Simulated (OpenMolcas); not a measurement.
# Multiconfigurational calculation, with input and output: Ni³⁺

- system: Ni³⁺, among 4 point charges of −2 e at 1.61 Å, tetrahedron (Td), whose field is part of the energies.
- method: state-averaged CASSCF, active space 7 electrons in the shell 3d, basis ANO-RCC-VDZP, DKH2 scalar Hamiltonian, spin-orbit coupling by RASSI with atomic mean-field integrals (OpenMolcas)

Key numbers:

- outcome: converged
- energy of the lowest spin-free term: −1524.88211 hartree
- energy of the lowest spin-orbit level: −1524.88374 hartree
- largest spread among components of a term: 0.0 cm⁻¹
- hardware: 1 CPU thread, shared host
- wall time: 13 s

Remarks:

Without dynamic correlation the splittings between terms come out too large, often by 20 to 50 %. Limits: point charges lack covalency, field too small at true ligand charges.

The input:
```
&GATEWAY
Coord
1

Ni 0.0 0.0 0.0
Basis=ANO-RCC-VDZP
Group=NoSym
NoMove
AngMom=0.0 0.0 0.0
AMFI
XField
4 Angstrom 0
0.929534 0.929534 0.929534 -2.000000
0.929534 -0.929534 -0.929534 -2.000000
-0.929534 0.929534 -0.929534 -2.000000
-0.929534 -0.929534 0.929534 -2.000000
&SEWARD
&RASSCF
FileOrb=start.orb
Symmetry=1
Spin=4
nActEl=7 0 0
Inactive=9
Ras2=5
CIRoot=10 10 1
SDav=10
CIMx=300
Iter=120 100
PrWF=0.3
OrbListing=Nothing
MaxOrb=0
>>> COPY $Project.JobIph JOB001
&RASSCF
FileOrb=start.orb
Symmetry=1
Spin=2
nActEl=7 0 0
Inactive=9
Ras2=5
CIRoot=40 40 1
SDav=40
CIMx=300
Iter=120 100
PrWF=0.3
OrbListing=Nothing
MaxOrb=0
>>> COPY $Project.JobIph JOB002
&RASSI
NrOfJobIphs=2 10 40
1 2 3 4 5 6 7 8 9 10
1 2 3 4 5 6 7 8 9 10 11 12 13 14 15 16 17 18 19 20 21 22 23 24 25 26 27
28 29 30 31 32 33 34 35 36 37 38 39 40
IphNames
JOB001
JOB002
EJob
SpinOrbit
DIPRint=1.0
SOCoupling=1000.0
Subsets=2
Property=9
'ANGMOM' 1 'ANGMOM' 2 'ANGMOM' 3 'MLTPL  1' 1 'MLTPL  1' 2 'MLTPL  1' 3
'AMFI' 1 'AMFI' 2 'AMFI' 3
SOProperty=3
'ANGMOM' 1 'ANGMOM' 2 'ANGMOM' 3
```

The file start.orb holds starting orbitals from an earlier step. A driver script formed the levels outside the program, from RASSI's spin-orbit matrix and the active-space energies, averaged over the components of each term or state.

Launched with:
```bash
OMP_NUM_THREADS=1 MOLCAS_MEM=1689 MOLCAS_PROJECT=a pymolcas a.inp > a.log  # once for each step of the input, in one work folder
```

The program's output (extracts):
```
--- SEWARD ---
Basis set label: NI.ANO-RCC...5S4P2D1F.

      Electronic valence basis set:
      ------------------
      Associated Effective Charge  28.000000 au
      Associated Actual Charge     28.000000 au
      Nuclear Model: Point charge

      Shell  nPrim  nBasis  Cartesian Spherical Contaminant
         s      21       5        X
         p      15       4        X
         d      10       2                 X
         f       6       1                 X
                  Relativistic Douglas-Kroll-Hess integrals:
                    - DKH order of Hamiltonian: 2
                    - DKH order of Properties : 0
                  Atomic mean-field integrals
--- RASSCF ---
Wave function specifications:
      -----------------------------

      Number of closed shell electrons          18
      Number of electrons in active shells       7
      Max number of holes in RAS1 space          0
      Max nr of electrons in RAS3 space          0
      Number of inactive orbitals                9
      Number of active orbitals                  5
      Number of secondary orbitals              20
      Spin quantum number                      1.5
      State symmetry                             1
Orbital specifications:
      -----------------------

      Symmetry species                           1
                                                 a
      Frozen orbitals                            0
      Inactive orbitals                          9
      Active orbitals                            5
      RAS1 orbitals                              0
      RAS2 orbitals                              5
      RAS3 orbitals                              0
      Secondary orbitals                        20
      Deleted orbitals                           0
      Number of basis functions                 34
      Number of CSFs                            10
      Number of root(s) required                10
      Iter CI   SX   CI       RASSCF       Energy    max ROT     max BLB   max BLB  Level Ln srch  Step   QN
          iter iter root      energy       change     param      element    value   shift minimum  type update
 Nr of preliminary CI iterations:   1
      Total energies have been shifted. Add                -1000.00 au
        1   1    7    0  -524.44686154    0.00E+00  -1.60E-01*  11  24 1  6.26E-01*  0.00   0.00    SX    NO
        2   1    7    0  -524.74728455   -3.00E-01* -7.17E-02    9  22 1  4.23E-01*  0.38   0.00    SX    NO
        3   1    7    0  -524.81189757   -6.46E-02* -4.71E-02    9  22 1 -1.86E-01*  0.08   0.00    SX    NO
        4   1    7    0  -524.82407048   -1.22E-02*  3.27E-02    8  21 1  1.37E-01*  0.26   0.00    SX    NO
        5   1    7    0  -524.83171814   -7.65E-03*  1.27E-02    9  22 1 -9.33E-02*  0.13   0.60    QN   YES
        6   1    6    0  -524.83763494   -5.92E-03* -5.97E-04    9  22 1 -3.47E-03*  0.18   1.02    QN   YES
        7   1    5    0  -524.83764193   -6.99E-06* -2.16E-04   11  17 1  2.76E-04*  0.18   1.15    QN   YES
        8   1    5    0  -524.83764222   -2.88E-07* -3.10E-05    7  20 1  5.71E-05   0.18   1.13    QN   YES
        9   1    3    0  -524.83764223   -8.11E-09  -1.59E-06    8  21 1  1.46E-05   0.18   1.08    QN   YES
      Convergence after  9 iterations
       10   1    3    0  -524.83764223   -1.16E-10  -1.59E-06   12  25 1  1.25E-06   0.18   1.08    QN   YES
      Natural orbitals and occupation numbers for root  1
      sym 1:   1.000000   1.000000   2.000000   1.000000   2.000000
      Natural orbitals and occupation numbers for root  2
      sym 1:   1.634730   1.000000   1.634730   1.365270   1.365270
      Natural orbitals and occupation numbers for root  3
      sym 1:   1.000000   1.694128   1.305872   1.305872   1.694128
::    RASSCF root number  1 Total energy:  -1524.88211175
::    RASSCF root number  2 Total energy:  -1524.86887953
::    RASSCF root number  3 Total energy:  -1524.86887953
::    RASSCF root number  4 Total energy:  -1524.86887953
::    RASSCF root number  5 Total energy:  -1524.85860158
::    RASSCF root number  6 Total energy:  -1524.85860158
::    RASSCF root number  7 Total energy:  -1524.85860158
::    RASSCF root number  8 Total energy:  -1524.77062239
::    RASSCF root number  9 Total energy:  -1524.77062239
::    RASSCF root number 10 Total energy:  -1524.77062239
--- RASSCF ---
Wave function specifications:
      -----------------------------

      Number of closed shell electrons          18
      Number of electrons in active shells       7
      Max number of holes in RAS1 space          0
      Max nr of electrons in RAS3 space          0
      Number of inactive orbitals                9
      Number of active orbitals                  5
      Number of secondary orbitals              20
      Spin quantum number                      0.5
      State symmetry                             1
Orbital specifications:
      -----------------------

      Symmetry species                           1
                                                 a
      Frozen orbitals                            0
      Inactive orbitals                          9
      Active orbitals                            5
      RAS1 orbitals                              0
      RAS2 orbitals                              5
      RAS3 orbitals                              0
      Secondary orbitals                        20
      Deleted orbitals                           0
      Number of basis functions                 34
      Number of CSFs                            40
      Number of root(s) required                40
      Iter CI   SX   CI       RASSCF       Energy    max ROT     max BLB   max BLB  Level Ln srch  Step   QN
          iter iter root      energy       change     param      element    value   shift minimum  type update
 Nr of preliminary CI iterations:   1
      Total energies have been shifted. Add                -1000.00 au
        1   1    6    0  -524.69940931    0.00E+00   5.60E-03   11  24 1 -1.72E-02*  0.18   0.00    SX    NO
        2   1    7    0  -524.69969488   -2.86E-04* -2.76E-03    8  22 1 -1.64E-02*  0.16   0.00    SX    NO
        3   1    6    0  -524.69975897   -6.41E-05* -2.27E-03    8  22 1  9.03E-03*  0.17   0.00    SX    NO
        4   1    6    0  -524.69979087   -3.19E-05* -1.60E-03    8  22 1 -7.11E-03*  0.16   0.00    SX    NO
        5   1    6    0  -524.69980730   -1.64E-05* -6.72E-04    8  22 1  5.08E-03*  0.17   0.58    LS   YES
        6   1    5    0  -524.69982611   -1.88E-05*  1.72E-05    8  22 1 -4.70E-05   0.17   1.00    QN   YES
        7   1    4    0  -524.69982612   -4.62E-09   6.36E-06    8  22 1 -1.25E-05   0.17   1.29    QN   YES
      Convergence after  7 iterations
        8   1    4    0  -524.69982612   -3.01E-10   6.36E-06    8  22 1  8.28E-07   0.17   1.29    QN   YES
      Natural orbitals and occupation numbers for root  1
      sym 1:   1.790448   1.063286   1.807003   1.155921   1.183342
      Natural orbitals and occupation numbers for root  2
      sym 1:   1.807003   1.112445   1.790448   1.085024   1.205079
      Natural orbitals and occupation numbers for root  3
      sym 1:   1.806368   1.250954   1.593441   1.178642   1.170594
::    RASSCF root number  1 Total energy:  -1524.77581643
::    RASSCF root number  2 Total energy:  -1524.77581643
::    RASSCF root number  3 Total energy:  -1524.77444215
::    RASSCF root number  4 Total energy:  -1524.77444215
::    RASSCF root number  5 Total energy:  -1524.77444215
::    RASSCF root number  6 Total energy:  -1524.77251821
::    RASSCF root number  7 Total energy:  -1524.76888403
::    RASSCF root number  8 Total energy:  -1524.76888403
::    RASSCF root number  9 Total energy:  -1524.76888403
::    RASSCF root number 10 Total energy:  -1524.74503656
::    RASSCF root number 11 Total energy:  -1524.74503656
::    RASSCF root number 12 Total energy:  -1524.74503656
::    RASSCF root number 13 Total energy:  -1524.74266566
::    RASSCF root number 14 Total energy:  -1524.74266566
::    RASSCF root number 15 Total energy:  -1524.74266566
::    RASSCF root number 16 Total energy:  -1524.73649907
::    RASSCF root number 17 Total energy:  -1524.73649907
::    RASSCF root number 18 Total energy:  -1524.73475356
::    RASSCF root number 19 Total energy:  -1524.73475356
::    RASSCF root number 20 Total energy:  -1524.73475356
::    RASSCF root number 21 Total energy:  -1524.73282838
::    RASSCF root number 22 Total energy:  -1524.73282838
::    RASSCF root number 23 Total energy:  -1524.73282838
::    RASSCF root number 24 Total energy:  -1524.72513657
::    RASSCF root number 25 Total energy:  -1524.72513657
::    RASSCF root number 26 Total energy:  -1524.72513657
::    RASSCF root number 27 Total energy:  -1524.71955415
::    RASSCF root number 28 Total energy:  -1524.71955415
::    RASSCF root number 29 Total energy:  -1524.64637645
::    RASSCF root number 30 Total energy:  -1524.64424444
--- RASSI ---
SPIN-FREE ENERGIES:
  (Shifted by EMIN (a.u.) =      -1524.8821117518)

 SF State       Relative EMIN(au)   Rel lowest level(eV)    D:o, cm**(-1)      L_eff

     1             0.0000000000        0.0000000000              0.0000         3.0
     2             0.0132322182        0.3600670014           2904.1362         3.0
     3             0.0132322182        0.3600670014           2904.1362         3.0
     4             0.0132322182        0.3600670014           2904.1362         3.0
     5             0.0235101709        0.6397443412           5159.8861         3.0
     6             0.0235101709        0.6397443412           5159.8861         3.0
     7             0.0235101709        0.6397443412           5159.8861         3.0
    11             0.1062953255        2.8924431575          23329.1274         4.0
    12             0.1062953255        2.8924431575          23329.1274         4.0
    13             0.1076695984        2.9298390283          23630.7454         4.0
    14             0.1076695984        2.9298390283          23630.7454         4.0
    15             0.1076695984        2.9298390283          23630.7454         4.0
    16             0.1095935408        2.9821921682          24053.0020         4.0
     8             0.1114893634        3.0337801307          24469.0869         1.0
     9             0.1114893634        3.0337801307          24469.0869         1.0
    10             0.1114893634        3.0337801307          24469.0869         1.0
    17             0.1132277171        3.0810831445          24850.6115         4.0
    18             0.1132277171        3.0810831445          24850.6115         4.0
    19             0.1132277171        3.0810831445          24850.6115         4.0
    20             0.1370751957        3.7300060949          30084.5280         3.9
    21             0.1370751957        3.7300060949          30084.5280         3.9
    22             0.1370751957        3.7300060949          30084.5280         3.9
    23             0.1394460892        3.7945213937          30604.8790         4.7
    24             0.1394460892        3.7945213937          30604.8790         4.7
    25             0.1394460892        3.7945213937          30604.8790         4.7
    26             0.1456126819        3.9623229284          31958.2897         4.4
    27             0.1456126819        3.9623229284          31958.2897         4.4
    28             0.1473581919        4.0098206759          32341.3848         3.5
    29             0.1473581919        4.0098206759          32341.3848         3.5
    30             0.1473581919        4.0098206759          32341.3848         3.5
    31             0.1492833711        4.0622074716          32763.9128         4.6
    32             0.1492833711        4.0622074716          32763.9128         4.6
    33             0.1492833711        4.0622074716          32763.9128         4.6
    34             0.1569751784        4.2715122118          34452.0694         2.6
    35             0.1569751784        4.2715122118          34452.0694         2.6
    36             0.1569751784        4.2715122118          34452.0694         2.6
    37             0.1625576030        4.4234177226          35677.2700         3.0
    38             0.1625576030        4.4234177226          35677.2700         3.0
    39             0.2357352985        6.4146842596          51737.9177         3.0
    40             0.2378673102        6.4726992525          52205.8402         3.0
Eigenvalues of complex Hamiltonian:
   -----------------------------------
  (Shifted by EMIN (a.u.) =      -1524.8821117518)

 SO State       Relative EMIN(au)   Rel lowest level(eV)    D:o, cm**(-1)     J-value

     1            -0.0016241528        0.0000000000              0.0000         3.1
     2            -0.0016241528        0.0000000000              0.0000         3.4
     3            -0.0016241528        0.0000000000              0.0000         3.3
     4            -0.0016241528        0.0000000000              0.0000         2.9
     5             0.0103419364        0.3256138752           2626.2530         3.8
     6             0.0103419364        0.3256138752           2626.2530         3.5
     7             0.0103419364        0.3256138752           2626.2530         3.1
     8             0.0103419364        0.3256138752           2626.2530         3.0
     9             0.0116388175        0.3609038097           2910.8855         3.1
    10             0.0116388175        0.3609038097           2910.8855         3.1
    11             0.0138917727        0.4222098438           3405.3520         2.5
    12             0.0138917727        0.4222098438           3405.3520         2.6
    13             0.0138917727        0.4222098438           3405.3520         2.5
    14             0.0138917727        0.4222098438           3405.3520         2.6
    15             0.0142619807        0.4322837169           3486.6033         2.6
    16             0.0142619807        0.4322837169           3486.6033         2.6
    17             0.0194186463        0.5726037355           4618.3606         3.3
    18             0.0194186463        0.5726037355           4618.3606         3.3
    19             0.0227662928        0.6636978373           5353.0841         2.6
    20             0.0227662928        0.6636978373           5353.0841         2.5
    21             0.0227662928        0.6636978373           5353.0841         2.8
    22             0.0227662928        0.6636978373           5353.0841         2.7
    23             0.0262495504        0.7584821050           6117.5707         2.1
    24             0.0262495504        0.7584821050           6117.5707         2.1
    25             0.0273855950        0.7893954544           6366.9037         1.6
    26             0.0273855950        0.7893954544           6366.9037         1.6
    27             0.0273855950        0.7893954544           6366.9037         1.8
    28             0.0273855950        0.7893954544           6366.9037         1.7
    29             0.1041784708        2.8790360578          23220.9918         3.6
    30             0.1041784708        2.8790360578          23220.9918         3.6
    31             0.1041784708        2.8790360578          23220.9918         3.6
    32             0.1041784708        2.8790360578          23220.9918         3.6
    33             0.1045227432        2.8884041865          23296.5509         3.5
    34             0.1045227432        2.8884041865          23296.5509         3.5
    35             0.1090217529        3.0108284773          24283.9694         2.6
    36             0.1090217529        3.0108284773          24283.9694         2.6
    37             0.1090217529        3.0108284773          24283.9694         3.0
    38             0.1090217529        3.0108284773          24283.9694         3.0
    39             0.1095135617        3.0242112759          24391.9089         2.0
    40             0.1095135617        3.0242112759          24391.9089         2.0
    41             0.1096035714        3.0266605664          24411.6638         2.5
Weights of the five most important spin-orbit-free states for each spin-orbit state.

 SO State  Total energy (au)           Spin-free states, spin, and weights
 -------------------------------------------------------------------------------------------------------
    1        -0.001624       1 1.5  0.9093    3 1.5  0.0382    2 1.5  0.0292    4 1.5  0.0196   17 0.5  0.0007
    2        -0.001624       1 1.5  0.9093    3 1.5  0.0390    4 1.5  0.0255    2 1.5  0.0224   18 0.5  0.0010
    3        -0.001624       1 1.5  0.9093    2 1.5  0.0430    4 1.5  0.0267    3 1.5  0.0173   17 0.5  0.0008
    4        -0.001624       1 1.5  0.9093    4 1.5  0.0441    3 1.5  0.0215    2 1.5  0.0214   19 0.5  0.0009
    5         0.010342       4 1.5  0.4394    2 1.5  0.2254    3 1.5  0.2137    5 1.5  0.0499    7 1.5  0.0420
    6         0.010342       4 1.5  0.3409    2 1.5  0.3144    3 1.5  0.2231    5 1.5  0.0453    6 1.5  0.0399
    7         0.010342       3 1.5  0.3870    2 1.5  0.3101    4 1.5  0.1813    6 1.5  0.0544    7 1.5  0.0392
    8         0.010342       3 1.5  0.3474    2 1.5  0.3213    4 1.5  0.2097    7 1.5  0.0432    5 1.5  0.0376
    9         0.011639       3 1.5  0.3080    4 1.5  0.3080    2 1.5  0.3080    5 1.5  0.0247    6 1.5  0.0247
   10         0.011639       3 1.5  0.3080    4 1.5  0.3080    2 1.5  0.3080    5 1.5  0.0247    6 1.5  0.0247
   11         0.013892       4 1.5  0.4149    3 1.5  0.2999    2 1.5  0.1079    1 1.5  0.0858    5 1.5  0.0345
   12         0.013892       3 1.5  0.4621    2 1.5  0.2291    4 1.5  0.1315    1 1.5  0.0858    6 1.5  0.0396
```

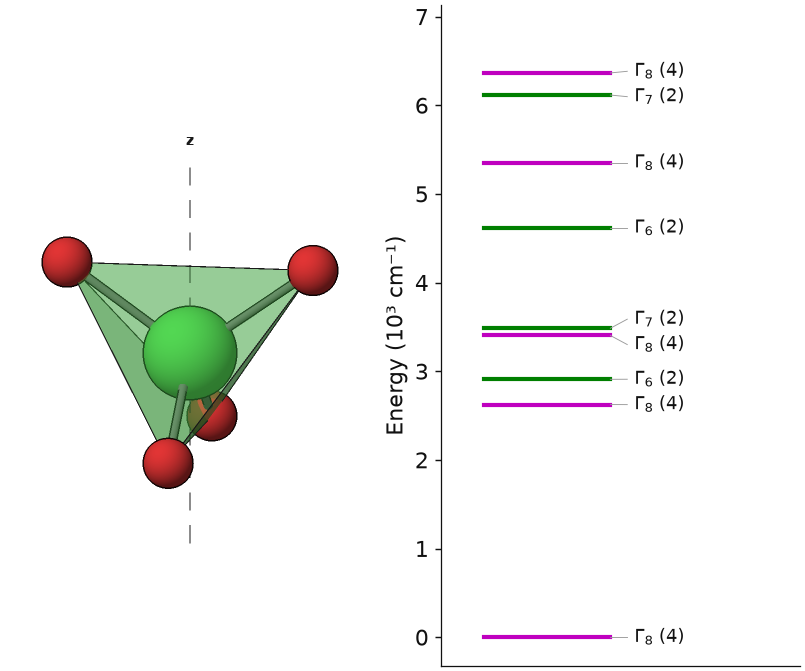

*Ni³⁺ (3d⁷) among 4 point charges of −2 e at 1.61 Å, arranged as: tetrahedron (Td), with its levels. Labels give the representation in O, Td, D4 or D3 as the site allows (double group for half-integer spin) where it could be assigned and, in brackets, the degeneracy; spin-free states, where drawn, share the zero of the spin-orbit levels.*

The ground level is Γ₈, 4-fold degenerate, 100 % from states of spin multiplicity 4. The next level lies at 2,630 cm⁻¹ (Γ₈).
